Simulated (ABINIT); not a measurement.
Two runs on CsH (Fm-3m).

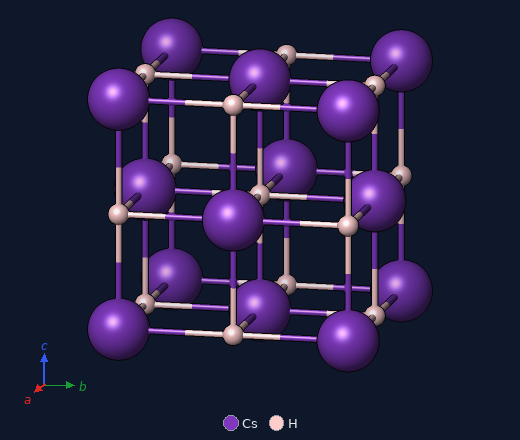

The structure (caesium purple, hydrogen pink). Some periodic images of atoms are drawn too.

The database entry behind the starting cell differs from later determinations by our own check (0.1 to 0.3 % short, probably kX units), so it need not match the best structure at ambient conditions.

The structure is cubic, space group Fm-3m (No. 225). Conventional cell: a = 6.376 Å, b = 6.376 Å, c = 6.376 Å, α = 90.00°, β = 90.00°, γ = 90.00°. Cs has 6 H at 3.19 Å nearest. H has 6 Cs at 3.19 Å nearest. Farther neighbours are not listed.

```
Cs H
1.0
     0.00000    3.18800    3.18800
     3.18800    0.00000    3.18800
     3.18800    3.18800    0.00000
Cs H
1 1
Cartesian
  0.0000 0.0000 0.0000
  3.1880 3.1880 3.1880
```

The cell and positions come from the Crystallography Open Database and are kept as given unless a step says otherwise. Spin-orbit coupling is left out unless a run names it.

The first (ABINIT, G0W0 on LDA, norm-conserving files, 4×4×4 mesh, 31 bands, screening to 87.1 eV, Godby-Needs plasmon pole) moved the gap on the mesh from 1.96 eV to 3.95 eV.

What gap does the second give (ABINIT, QSGW on LDA, norm-conserving files, 4×4×4 mesh, 31 bands, screening to 87.1 eV, Godby-Needs plasmon pole, carried to self-consistency)?

5.00 eV, that is +1.05 eV from the first. Updating levels and orbitals weakens the screening, and without vertex terms the gap overshoots.

In the updated screening the q = 0 part is built from Kohn-Sham bands under a rigid shift, the other q from the quasiparticle levels.

The many-body steps are scalar-relativistic: spin-orbit coupling is not in them.

Wall times in the study that this comes from, which may hold more runs than are used here (ABINIT, LDA, CsH, 2 atoms, cutoff 31 Ha), all on 4 MPI ranks of Arm Neoverse V1, shared host:

| run | k-mesh | bands | screening cutoff | frequencies | runs | wall time |
| --- | --- | --- | --- | --- | --- | --- |
| SCF | 6×6×6 | – | – | – | 1 | 7.9 s |
| states at fixed density | 4×4×4 | 35 | – | – | 1 | 8.5 s |
| screening | 4×4×4 | 31 | 3.2 Ha | plasmon pole | 1 | 4.7 s |
| G0W0 self-energy | 4×4×4 | 31 | 3.2 Ha | plasmon pole | 1 | 3.7 s |
| QSGW self-energy, one cycle | 4×4×4 | 31 | 3.2 Ha | plasmon pole | 7 | 31 to 32 s each |
| screening, one cycle | 4×4×4 | 31 | 3.2 Ha | plasmon pole | 11 | 2.8 to 4.2 s each |

Each time is that of one step. Some steps read the files of earlier runs, which need not all be listed here.

[Paths, hosts, dates, memory and timing lines, banners, echoed tables and standing remarks are left out of the program output.]

[Logs are printed without paths, hosts, clocks, repeated set-up lines and the standing remarks that a program may print on its own settings, such as how far it seeks lower states.]

[Runs of the session that timed out or met a known fault of the program may be left out.]

[Hosts, paths, dates, database ids (printed as entryN), source tags and the programs' standing remarks are cut or masked in the printed files.]

[G0W0 gaps are taken among the corrected bands and points alone; a level outside them can change the order at an edge.]

[Where the unnamed code stands beside ABINIT at settings called matched, ABINIT's density can come from a denser mesh and the files from another edition; pairs whose starting gaps differed by over 0.03 eV were left out, so agreement reads better than it is.]
